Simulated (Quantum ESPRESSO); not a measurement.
# Electron bands of MoS₂

MoS₂ (space group P6₃/mmc, No. 194), a = 3.169 Å and c = 12.324 Å. The bands below were computed with PBE and spin–orbit coupling in Quantum ESPRESSO (a plane-wave cutoff of 980 eV). Dots are the computed points. Zero is the top of the valence band.

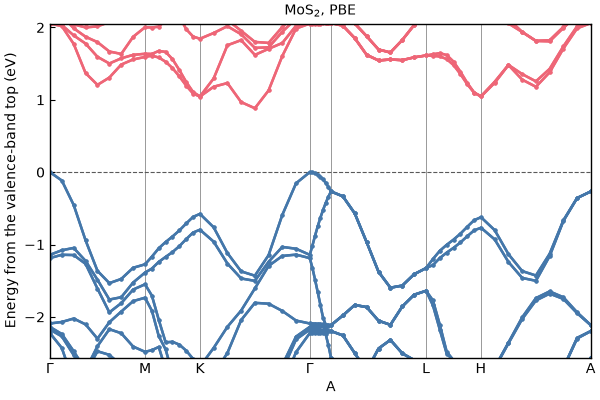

Along this path the valence-band top lies at Γ and the conduction-band bottom between Γ and K (about 50 % of the way from Γ). The gap between them is 0.88 eV and indirect; the smallest vertical gap is 1.62 eV, at K. Gaps from PBE tend to fall short of measured ones, often by a third or more.

Wall times in the study that this comes from, which may hold more runs than are used here (Quantum ESPRESSO's pw.x, PBE, spin-orbit, MoS2, 6 atoms, cutoff 72 Ry), all on 8 MPI ranks of Arm Neoverse V2, shared host:

| run | k-mesh | wall time |
| --- | --- | --- |
| SCF | 6×6×2 | 59 s |
| bands at fixed density | – | 83 s |

Each time is that of one step. Some steps read the files of earlier runs, which need not all be listed here.

[This study's Quantum ESPRESSO runs used version 7.5.]
